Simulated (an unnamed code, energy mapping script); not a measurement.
# YCo5: exchange couplings from total energies

How strongly do the moments of YCo5 couple under PBEsol? The plan is to run several orders and fit a Heisenberg model.

Calculated with the unnamed code; PBEsol; plane waves, collinear spin, no spin–orbit coupling.

**1. Starting point**

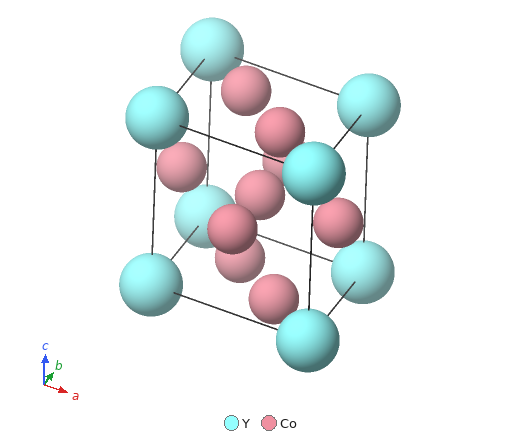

The cell as given, slightly off an axis (yttrium teal, cobalt pink). Some periodic images of atoms are drawn too.

Structure file:

```cif
data_structure
_symmetry_space_group_name_H-M 'P6/mmm'
_symmetry_Int_Tables_number 191
_cell_length_a 4.9420
_cell_length_b 4.9420
_cell_length_c 3.9760
_cell_angle_alpha 90.000
_cell_angle_beta 90.000
_cell_angle_gamma 120.000
_cell_volume 84.10
loop_
_atom_site_label
_atom_site_type_symbol
_atom_site_symmetry_multiplicity
_atom_site_Wyckoff_symbol
_atom_site_fract_x
_atom_site_fract_y
_atom_site_fract_z
_atom_site_occupancy
Y1 Y 1 a 0.00000 0.00000 0.00000 1
Co1 Co 2 c 0.33333 0.66667 0.00000 1
Co2 Co 3 g 0.50000 0.00000 0.50000 1
```

No correction acts on the open shell here, which makes this the cheap baseline.

**2. Order 1: parallel, cell A of 6 atoms**

The parallel order is the zero of energy for this cell and mesh.

The input, input.yaml:

```yaml
crystal:
  lattice:
    - [0.0, 0.0, 3.976]
    - [4.942, 0.0, 0.0]
    - [-2.471, 4.279897546, 0.0]
  atoms:
    - { symbol: "Y", position: [0.0, 0.0, 0.0] }
    - { symbol: Co, position: [0.0, 0.333333333, 0.666666667], spin: 2.0 }
    - { symbol: Co, position: [0.0, 0.666666667, 0.333333333], spin: 2.0 }
    - { symbol: Co, position: [0.5, 0.5, 0.0], spin: 2.0 }
    - { symbol: Co, position: [0.5, 0.5, 0.5], spin: 2.0 }
    - { symbol: Co, position: [0.5, 0.0, 0.5], spin: 2.0 }
magnetization:
  spin_polarized: true
kpoints:
  mp_grid: { grid: [8, 7, 7] }
hamiltonian:
  xc: pbesol
scf:
  occupations: { method: fermi_dirac, width: 0.1 }
output:
  eigenvalues: true
```

Command:

```console
> dft run input.yaml --threads 4 --pin off --max-ram 14336MiB --backend cpu --events-out ev --progress --plain --runs-dir out
```

Numbers of over 12 decimals in the logs are rounded to 6 here.

Output:

```text
Engine: dft, aarch64-unknown-linux-gnu
Pseudopotentials: kind: paw
Pseudopotential: Y, paw, valence charge 11, recommended cutoff 420 eV (normal), Y.paw
Pseudopotential: Co, paw, valence charge 17, recommended cutoff 420 eV (normal), Co.paw
Functional definition: PBEsol
  exchange = pbesol_x
  correlation = pbesol_c
Crystal: 6 atoms, lattice volume = 84.097 Å³
Basis set: ecut = 420 eV, 1675 PW (Γ)
Bands: 64, of which v1, the nominal top of the filled ones, is band 48 counted from 1 (47 counted from 0)
Symmetry: 24 space group operations
Space group: P6/mmm (ITA 191), of the structure as read, at distance tolerance 4.4e-5 Å
Magnetic group: BNS 191.233 (UNI 1463), of the structure as read, at distance tolerance 4.4e-5 Å
k-points: 40 of 392
Non-local potential: Y, projectors of the file, l = 0: 3, l = 1: 2, l = 2: 2, l = 3: 1
Non-local potential: Co, projectors of the file, l = 0: 3, l = 1: 2, l = 2: 3, l = 3: 1
PAW form: soft (Blöchl's): semilocal exchange-correlation on the pseudo side does not see the compensation charge
PAW frozen core: Y, regenerated for the run's functional, and the local potential with it (the file was generated under x = pbe(κ = 0.804, μ = 0.219515), c = pbe(β = 0.066725))
PAW frozen core: Co, regenerated for the run's functional, and the local potential with it (the file was generated under x = pbe(κ = 0.804, μ = 0.219515), c = pbe(β = 0.066725))
PAW one-centre angular grid: Y, 590 points (default); XC on 64 Gauss nodes
PAW one-centre angular grid: Co, 590 points (default); XC on 64 Gauss nodes
Initial density: superposition of atomic densities (chi_scale 0.1, normalization cell, long waves kept (reshape's long-wave potential 0.00 eV rms))
Starting moments: Σ|m| = 10 μB on 5 of 6 sites
Initial wavefunctions: pseudopotential atomic-orbital guess
Functional: x = pbesol(κ = 0.804, μ = 0.123457), c = pbesol(β = 0.046)
SCF iter   1: F=—  HF=-29263.076336 eV  |F-HF|=—  |Δ(HF+E_count)|=         —  Δρ=9.20e-2 (↑9.07e-2 ↓9.20e-2)  dr2=1.74e1  dr2_m=1.46e-1  M=8.440 μB ∫|m|=9.266 μB  β_m=0.30  ethr=3.10e-3  ⟨swp⟩=5.6  Hψ=15620  notcnv=0  defer=57
Mixer restart at iter 1: flushing history
preconditioner: auto → Kerker (q_TF=auto, 2.789 Å⁻¹)  [metal: Δε(μ)=0.002 eV  Ē_g=8.688 eV  σ=0.100 eV  W_gap=0.01  n_scr=26 (ndim 8)  ℏωp=29.8 eV  f_vac=0.000  D(μ)=7.61/eV (n_scr^D=82)]
spin=Collinear: Kerker preconditioning applied to the charge; magnetization (m = ρ↑ − ρ↓) channel mixes plain (no charge-response kernel on spin).
SCF iter   2: F=—  HF=-29257.182437 eV  |F-HF|=—  |Δ(HF+E_count)|=    5.89e0  Δρ=2.12e-2 (↑1.42e-2 ↓2.12e-2)  dr2=6.59e-1  dr2_m=8.21e-2  M=8.291 μB ∫|m|=9.254 μB  β_m=0.32  ethr=3.10e-3  ⟨swp⟩=2.6  Hψ=9977  notcnv=0  defer=214
SCF iter   3: F=—  HF=-29258.063756 eV  |F-HF|=—  |Δ(HF+E_count)|=   8.81e-1  Δρ=1.47e-2 (↑1.01e-2 ↓1.47e-2)  dr2=3.23e-1  dr2_m=5.14e-2  M=7.960 μB ∫|m|=9.031 μB  β_m=0.55  ethr=6.86e-4  ⟨swp⟩=2.0  Hψ=6516  notcnv=0  defer=241
SCF iter   4: F=—  HF=-29259.710277 eV  |F-HF|=—  |Δ(HF+E_count)|=    1.65e0  Δρ=2.43e-2 (↑1.32e-2 ↓2.43e-2)  dr2=1.02e0  dr2_m=4.34e-2  M=7.555 μB ∫|m|=8.737 μB  β_m=0.69  ethr=3.37e-4  ⟨swp⟩=2.0  Hψ=7944  notcnv=0  defer=241
SCF iter   5: F=—  HF=-29260.545180 eV  |F-HF|=—  |Δ(HF+E_count)|=   8.35e-1  Δρ=3.72e-3 (↑3.28e-3 ↓3.72e-3)  dr2=8.95e-2  dr2_m=1.51e-3  M=7.306 μB ∫|m|=8.574 μB  β_m=0.89  ethr=3.37e-4  ⟨swp⟩=2.5  Hψ=10206  notcnv=0  defer=245
SCF iter   6: F=—  HF=-29260.592026 eV  |F-HF|=—  |Δ(HF+E_count)|=   4.68e-2  Δρ=7.56e-3 (↑5.68e-3 ↓7.56e-3)  dr2=1.03e-1  dr2_m=1.02e-3  M=7.195 μB ∫|m|=8.547 μB  β_m=0.67  ethr=9.32e-5  ⟨swp⟩=2.0  Hψ=8678  notcnv=0  defer=277
SCF iter   7: F=—  HF=-29260.577008 eV  |F-HF|=—  |Δ(HF+E_count)|=   1.50e-2  Δρ=1.83e-3 (↑1.21e-3 ↓1.83e-3)  dr2=3.94e-3  dr2_m=3.21e-4  M=7.180 μB ∫|m|=8.565 μB  β_m=0.66  ethr=9.32e-5  ⟨swp⟩=2.0  Hψ=7897  notcnv=0  defer=277
SCF iter   8: F=—  HF=-29260.577235 eV  |F-HF|=—  |Δ(HF+E_count)|=   2.27e-4  Δρ=1.11e-3 (↑3.83e-4 ↓1.11e-3)  dr2=1.03e-3  dr2_m=2.75e-4  M=7.187 μB ∫|m|=8.575 μB  β_m=0.83  ethr=4.10e-6  ⟨swp⟩=2.0  Hψ=6841  notcnv=0  defer=277
SCF iter   9: F=—  HF=-29260.577989 eV  |F-HF|=—  |Δ(HF+E_count)|=   7.53e-4  Δρ=9.68e-4 (↑5.96e-4 ↓9.68e-4)  dr2=1.68e-3  dr2_m=3.38e-5  M=7.203 μB ∫|m|=8.591 μB  β_m=0.83  ethr=1.08e-6  ⟨swp⟩=2.0  Hψ=8667  notcnv=0  defer=277
SCF iter  10: F=—  HF=-29260.578130 eV  |F-HF|=—  |Δ(HF+E_count)|=   1.41e-4  Δρ=4.74e-4 (↑2.40e-4 ↓4.74e-4)  dr2=3.34e-4  dr2_m=1.27e-5  M=7.201 μB ∫|m|=8.590 μB  β_m=0.91  ethr=1.08e-6  ⟨swp⟩=2.0  Hψ=6258  notcnv=0  defer=277
SCF iter  11: F=—  HF=-29260.578155 eV  |F-HF|=—  |Δ(HF+E_count)|=   2.51e-5  Δρ=5.62e-5 (↑4.88e-5 ↓5.62e-5)  dr2=7.52e-6  dr2_m=6.91e-8  M=7.200 μB ∫|m|=8.590 μB  β_m=0.91  ethr=3.48e-7  ⟨swp⟩=2.0  Hψ=6599  notcnv=0  defer=276
SCF iter  12: F=—  HF=-29260.578156 eV  |F-HF|=—  |Δ(HF+E_count)|=   9.74e-7  Δρ=2.97e-5 (↑2.17e-5 ↓2.97e-5)  dr2=1.11e-6  dr2_m=8.02e-8  M=7.200 μB ∫|m|=8.590 μB  β_m=0.78  ethr=7.83e-9  ⟨swp⟩=2.0  Hψ=8908  notcnv=0  defer=276
SCF iter  13: F=—  HF=-29260.578156 eV  |F-HF|=—  |Δ(HF+E_count)|=   2.03e-7  Δρ=2.06e-5 (↑6.41e-6 ↓2.06e-5)  dr2=4.26e-7  dr2_m=5.41e-8  M=7.199 μB ∫|m|=8.590 μB  β_m=0.89  ethr=1.16e-9  ⟨swp⟩=2.0  Hψ=6735  notcnv=0  defer=276
SCF iter  14: F=—  HF=-29260.578156 eV  |F-HF|=—  |Δ(HF+E_count)|=   2.86e-8  Δρ=9.69e-6 (↑5.58e-6 ↓9.69e-6)  dr2=1.36e-7  dr2_m=3.71e-9  M=7.199 μB ∫|m|=8.590 μB  β_m=0.83  ethr=4.44e-10  ⟨swp⟩=2.0  Hψ=6806  notcnv=0  defer=276
SCF iter  15: F=—  HF=-29260.578156 eV  |F-HF|=—  |Δ(HF+E_count)|=   1.90e-8  Δρ=3.88e-6 (↑1.89e-6 ↓3.88e-6)  dr2=1.85e-8  dr2_m=9.42e-10  M=7.199 μB ∫|m|=8.590 μB  β_m=0.87  ethr=1.41e-10  ⟨swp⟩=2.0  Hψ=6451  notcnv=0  defer=276
SCF iter  16: F=-29260.578156 eV  HF=-29260.578156 eV  |F-HF|=3.42e-9  |Δ(HF+E_count)|=  7.28e-10  Δρ=1.50e-6 (↑7.26e-7 ↓1.50e-6)  dr2=3.79e-9  dr2_m=1.39e-10  M=7.199 μB ∫|m|=8.590 μB  ethr=1.93e-11  ⟨swp⟩=6.3  Hψ=14274  notcnv=0
SCF 1 converged in 16 iterations: F = -29260.578156 eV  dr2 = 3.79e-9
  greatest PAW one-centre occupation: 1.001 electrons in one spin orbital (limit 2), on the Co atom at site 2 (counted from 0), in its partial waves of l = 1
SCF converged after 16 iterations
Magnetization: 7.1994 μB (51.5997 up, 44.4003 down)
Absolute magnetization: 8.5907 μB (∫|ρ↑−ρ↓|, with the PAW one-centre terms)
Spin contamination: 0.2687 ħ² per cell (⟨S²⟩ above its minimum at these occupations)
Per-site moments (μB) at R_I (Å): [(-0.167767, 1.176972), (1.557680, 1.009355), (1.557680, 1.009355), (1.584162, 1.009355), (1.584162, 1.009355), (1.584162, 1.009355)]
Free energy (F): -29260.578156 eV
Harris-Foulkes:  -29260.578156 eV  (|F-HF|=3.42e-9)
Internal energy: -29260.272779 eV  (E = F + TS)
E sigma→0 (E₀):  -29260.425468 eV
Entropy (-TS):   -0.305377 eV (-50.896 meV/atom)
Fermi energy:    15.459449 eV
--- Per-component energies (eV) ---
  E_band       = -1533.719018
  E_kinetic    = 2574.295916
  E_local      = -17834.454434  (includes V_loc(G=0)·N_el)
  E_nonlocal   = 2330.426116
  E_hartree    = 7554.215593
  E_xc         = -959.287373
  E_vxc        = -1219.115441  (∫ρ·V_xc dr)
  E_paw        = -10187.941366  (= ΣΔE_a)
  E_vpaw       = -2493.311700  (= ΣTr[D̂ρ^β])
  E_aug_tail   = 0.000353  (compensation charges beyond the density's cutoff)
  E_ewald      = -12738.618455
  E_core_change = 1.090869  (= ΣΔE_core)
  E_smearing   = -0.305377  (= −TS)
  E_closure    = -0.000000  (closes the sum)
  Σ components = -29260.578156   (vs F -29260.578156, Δ=0.00e0)
--- Band table (eV; the first three rows and the last of 80) ---
  k-point 0 ↑: bands = [... 44 lower, 13.8910, 14.1498, 14.1498, 15.0071, 15.0071, 15.0141, 16.3849, 16.6440, ... 12 higher]
  k-point 1 ↑: bands = [... 44 lower, 13.8776, 14.1231, 14.1311, 14.7145, 14.8113, 15.0075, 15.3254, 16.5832, ... 12 higher]
  k-point 2 ↑: bands = [... 44 lower, 13.8395, 14.0621, 14.0678, 14.1819, 14.3472, 14.5212, 15.0085, 16.0263, ... 12 higher]
  k-point 39 ↓: bands = [... 44 lower, 15.5308, 15.5351, 15.6604, 15.7615, 15.9218, 16.2014, 16.3503, 16.5852, ... 12 higher]
```

Run time: 12 s. Hardware: 4 threads of Arm Neoverse V1, shared host; peak memory 0.65 GiB; 47 s of CPU time.

Spin moment in the sphere by atom:

```tsv
atom	spin moment in the sphere (μB)
Y1	-0.17
Co2	1.56
Co3	1.56
Co4	1.58
Co5	1.58
Co6	1.58
```

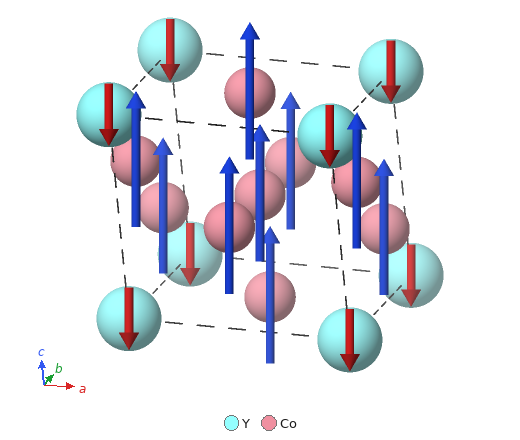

Spin moment in the sphere as arrows, the longest 1.58 μB. Up and down stand for the sign. Arrows give size and sign along the axis of quantisation, drawn up and down the page. Each arrow also spans its atom, so small moments look longer than they are. The two directions have two colours. Some periodic images of atoms are drawn too.

The run ends ferromagnetic.

**3. Order 2: uncompensated ++−−−, cell A of 6 atoms**

Reversing part of the moments probes the couplings between the two sets.

input.yaml, the sections that differ from step 2:

```yaml
crystal:
  lattice:
    - [0.0, 0.0, 3.976]
    - [4.942, 0.0, 0.0]
    - [-2.471, 4.279897546, 0.0]
  atoms:
    - { symbol: "Y", position: [0.0, 0.0, 0.0] }
    - { symbol: Co, position: [0.0, 0.333333333, 0.666666667], spin: 2.0 }
    - { symbol: Co, position: [0.0, 0.666666667, 0.333333333], spin: 2.0 }
    - { symbol: Co, position: [0.5, 0.5, 0.0], spin: -2.0 }
    - { symbol: Co, position: [0.5, 0.5, 0.5], spin: -2.0 }
    - { symbol: Co, position: [0.5, 0.0, 0.5], spin: -2.0 }
# magnetization, kpoints, hamiltonian, scf, output: as in step 2
```

Output:

```text
[...]
Crystal: 6 atoms, lattice volume = 84.097 Å³
Basis set: ecut = 420 eV, 1675 PW (Γ)
Bands: 64, of which v1, the nominal top of the filled ones, is band 48 counted from 1 (47 counted from 0)
Symmetry: 24 space group operations
[...]
k-points: 40 of 392
[...]
Starting moments: Σ|m| = 10 μB on 5 of 6 sites
[...]
SCF iter   1: F=—  HF=-29262.917735 eV  |F-HF|=—  |Δ(HF+E_count)|=         —  Δρ=1.34e-1 (↑1.09e-1 ↓1.34e-1)  dr2=1.84e1  dr2_m=4.89e0  M=-1.185 μB ∫|m|=6.120 μB  β_m=0.30  ethr=3.10e-3  ⟨swp⟩=5.2  Hψ=15630  notcnv=0  defer=130
[...]
SCF iter  19: F=-29260.578156 eV  HF=-29260.578156 eV  |F-HF|=6.12e-9  |Δ(HF+E_count)|=  1.02e-10  Δρ=2.54e-6 (↑2.54e-6 ↓4.79e-7)  dr2=6.79e-9  dr2_m=8.32e-10  M=-7.199 μB ∫|m|=8.590 μB  ethr=1.06e-11  ⟨swp⟩=6.8  Hψ=15127  notcnv=0
SCF 1 converged in 19 iterations: F = -29260.578156 eV  dr2 = 6.79e-9
[...]
SCF converged after 19 iterations
Magnetization: -7.1994 μB (44.4003 up, 51.5997 down)
Absolute magnetization: 8.5907 μB (∫|ρ↑−ρ↓|, with the PAW one-centre terms)
[...]
Per-site moments (μB) at R_I (Å): [(0.167765, 1.176972), (-1.557691, 1.009355), (-1.557691, 1.009355), (-1.584152, 1.009355), (-1.584152, 1.009355), (-1.584152, 1.009355)]
Free energy (F): -29260.578156 eV
[...]
Internal energy: -29260.272779 eV  (E = F + TS)
E sigma→0 (E₀):  -29260.425467 eV
Entropy (-TS):   -0.305377 eV (-50.896 meV/atom)
Fermi energy:    15.459440 eV
[...]
--- Band table (eV; the first three rows and the last of 80) ---
  k-point 0 ↑: bands = [... 44 lower, 15.6591, 15.6836, 15.6836, 16.6977, 16.6977, 16.7262, 16.8227, 17.2951, ... 12 higher]
  k-point 1 ↑: bands = [... 44 lower, 15.6438, 15.6467, 15.6493, 15.9632, 16.4315, 16.5680, 16.6976, 17.2210, ... 12 higher]
  k-point 2 ↑: bands = [... 44 lower, 15.4651, 15.5539, 15.5976, 15.6146, 15.9619, 16.0611, 16.5715, 16.6976, ... 12 higher]
  k-point 39 ↓: bands = [... 44 lower, 13.9815, 13.9985, 14.1035, 14.1053, 14.2088, 14.5794, 14.7848, 15.2088, ... 12 higher]
```

Run time: 15 s. Hardware: 4 threads; peak memory 0.67 GiB.

Spin moment in the sphere by atom:

```tsv
atom	spin moment in the sphere (μB)
Y1	0.17
Co2	-1.56
Co3	-1.56
Co4	-1.58
Co5	-1.58
Co6	-1.58
```

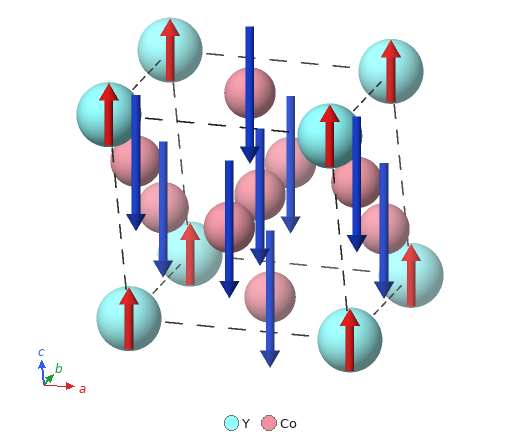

Spin moment in the sphere as arrows, the longest 1.58 μB. Up and down stand for the sign. Arrows give size and sign along the axis of quantisation, drawn up and down the page. Each arrow also spans its atom, so small moments look longer than they are. The two directions have two colours. Some periodic images of atoms are drawn too.

The run ends ferromagnetic, not as typed: a moment turned or collapsed in the SCF or in the program's search for a lower state.

**4. Run 3 (uncompensated +−++−; cell A, 6 atoms)**

Reversing part of the moments probes the couplings between the two sets.

input.yaml, the sections that differ from step 3:

```yaml
crystal:
  lattice:
    - [0.0, 0.0, 3.976]
    - [4.942, 0.0, 0.0]
    - [-2.471, 4.279897546, 0.0]
  atoms:
    - { symbol: "Y", position: [0.0, 0.0, 0.0] }
    - { symbol: Co, position: [0.0, 0.333333333, 0.666666667], spin: 2.0 }
    - { symbol: Co, position: [0.0, 0.666666667, 0.333333333], spin: -2.0 }
    - { symbol: Co, position: [0.5, 0.5, 0.0], spin: 2.0 }
    - { symbol: Co, position: [0.5, 0.5, 0.5], spin: 2.0 }
    - { symbol: Co, position: [0.5, 0.0, 0.5], spin: -2.0 }
# magnetization, kpoints, hamiltonian, scf, output: as in step 3
```

Output:

```text
[...]
Crystal: 6 atoms, lattice volume = 84.097 Å³
Basis set: ecut = 420 eV, 1675 PW (Γ)
Bands: 64, of which v1, the nominal top of the filled ones, is band 48 counted from 1 (47 counted from 0)
Symmetry: 4 space group operations
[...]
k-points: 80 of 392 (time reversal used)
[...]
Starting moments: Σ|m| = 10 μB on 5 of 6 sites
[...]
k-point 0 ↑: bands = [... 44 lower, 13.8910, 14.1498, 14.1498, 15.0070, 15.0070, 15.0141, 16.3849, 16.6439, ... 12 higher]
  k-point 1 ↑: bands = [... 44 lower, 13.8775, 14.1230, 14.1311, 14.7145, 14.8112, 15.0074, 15.3254, 16.5832, ... 12 higher]
  k-point 2 ↑: bands = [... 44 lower, 13.8395, 14.0620, 14.0678, 14.1818, 14.3471, 14.5212, 15.0085, 16.0263, ... 12 higher]
  k-point 79 ↓: bands = [... 44 lower, 15.5329, 15.5406, 15.6034, 15.8410, 16.0128, 16.0277, 16.4880, 16.5457, ... 12 higher]
[key lines of the parts left out:]
SCF converged after 21 iterations
Magnetization: 7.1994 μB (51.5997 up, 44.4003 down)
Free energy (F): -29260.578156 eV
Fermi energy:    15.459427 eV
```

Elapsed: 62 s, on 4 threads; peak memory 0.87 GiB.

The run ends ferromagnetic, not as typed: a moment turned or collapsed in the SCF or in the program's search for a lower state.

**5. Run 4 (uncompensated +++−−; cell A, 6 atoms)**

Reversing part of the moments probes the couplings between the two sets.

input.yaml, the sections that differ from step 4:

```yaml
crystal:
  lattice:
    - [0.0, 0.0, 3.976]
    - [4.942, 0.0, 0.0]
    - [-2.471, 4.279897546, 0.0]
  atoms:
    - { symbol: "Y", position: [0.0, 0.0, 0.0] }
    - { symbol: Co, position: [0.0, 0.333333333, 0.666666667], spin: 2.0 }
    - { symbol: Co, position: [0.0, 0.666666667, 0.333333333], spin: 2.0 }
    - { symbol: Co, position: [0.5, 0.5, 0.0], spin: 2.0 }
    - { symbol: Co, position: [0.5, 0.5, 0.5], spin: -2.0 }
    - { symbol: Co, position: [0.5, 0.0, 0.5], spin: -2.0 }
# magnetization, kpoints, hamiltonian, scf, output: as in step 4
```

Output:

```text
[...]
Crystal: 6 atoms, lattice volume = 84.097 Å³
Basis set: ecut = 420 eV, 1675 PW (Γ)
Bands: 64, of which v1, the nominal top of the filled ones, is band 48 counted from 1 (47 counted from 0)
Symmetry: 8 space group operations
[...]
k-points: 80 of 392
[...]
Starting moments: Σ|m| = 10 μB on 5 of 6 sites
[...]
k-point 0 ↑: bands = [... 44 lower, 13.8910, 14.1498, 14.1498, 15.0070, 15.0071, 15.0141, 16.3849, 16.6439, ... 12 higher]
  k-point 1 ↑: bands = [... 44 lower, 13.8776, 14.1231, 14.1311, 14.7145, 14.8113, 15.0075, 15.3254, 16.5832, ... 12 higher]
  k-point 2 ↑: bands = [... 44 lower, 13.8395, 14.0621, 14.0678, 14.1819, 14.3471, 14.5212, 15.0085, 16.0263, ... 12 higher]
  k-point 79 ↓: bands = [... 44 lower, 15.4541, 15.5493, 15.7219, 15.8780, 15.8866, 16.3075, 16.3257, 16.5651, ... 12 higher]
[key lines of the parts left out:]
SCF converged after 19 iterations
Magnetization: 7.1994 μB (51.5997 up, 44.4003 down)
Free energy (F): -29260.578156 eV
Fermi energy:    15.459445 eV
```

Run time: 29 s. Hardware: 4 threads; peak memory 0.9 GiB.

The run ends ferromagnetic, not as typed: a moment turned or collapsed in the SCF or in the program's search for a lower state.

(Part 1 of 2 ends here.)

[Logs and program files are shortened in this print: banners, set-up blocks, solver, clock and traceback lines can be left out without a mark of their own.]

[Logs are printed without paths, hosts, clocks, repeated set-up lines and the standing remarks that a program may print on its own settings, such as how far it seeks lower states.]

[Hosts, paths, dates, database ids (printed as entryN), source tags and the programs' standing remarks are cut or masked in the printed files.]

[Where a cell is said to come from a database of computed structures, the database is the Materials Project.]
